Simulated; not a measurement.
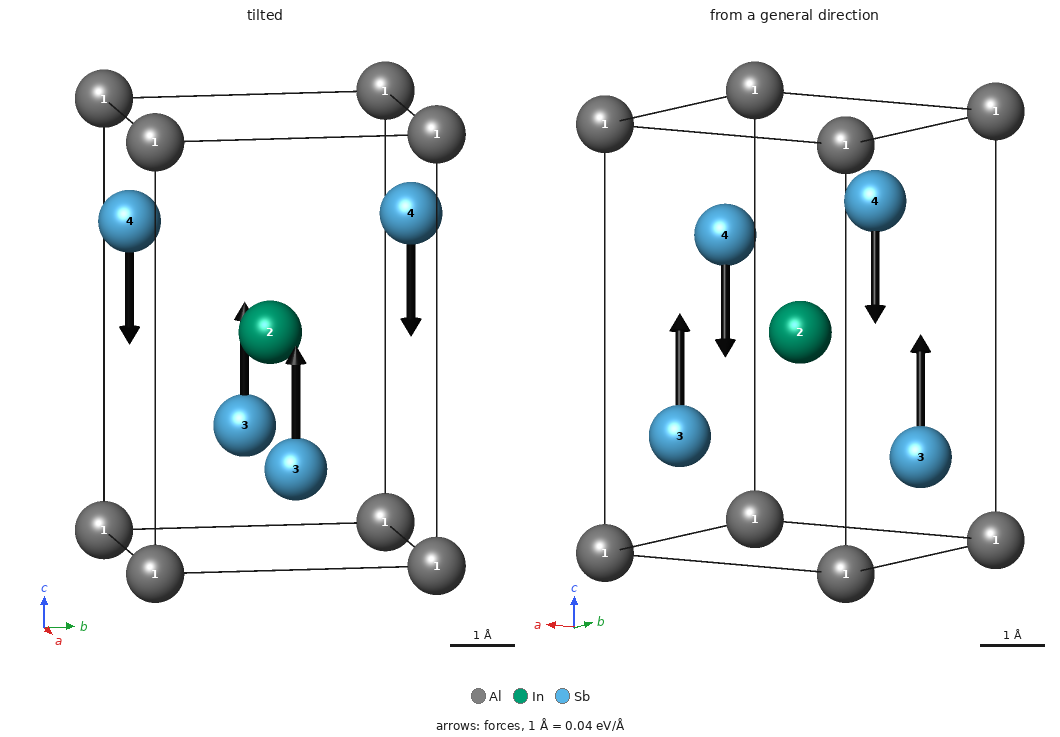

A spheres-only picture of a crystal structure, seen slightly off an axis and from a general direction. The edges of the simulation cell are marked. The arrows are the computed forces on the atoms.

System: AlInSb2. Method used: DFT PBEsol, scalar-relativistic, plane waves, PAW. It ran with plane waves up to 420 eV, an 8×8×6 sampling of the Brillouin zone, Gaussian smearing of 0.05 eV, no spin polarisation.

> Could this be the end point of a relaxation?

No. The atoms still feel forces of up to about 0.06 eV/Å, above a usual threshold of 0.01 to 0.03 eV/Å.

> Which atom carries the strongest force?

Sb3 and Sb4, about 0.06 eV/Å.

It goes back to a structure listed in the Materials Project. The cell was then strained or its atoms displaced on purpose. The program was used for an electronic-structure calculation on it.

Timing: the PBEsol single point behind this (4 atoms in its input) took 20 s on 2 threads of Intel Xeon at 2.5 GHz (Skylake/Cascade Lake), with a peak memory of 0.5 GiB. The host was shared, so the time is rough. The program was a development build.
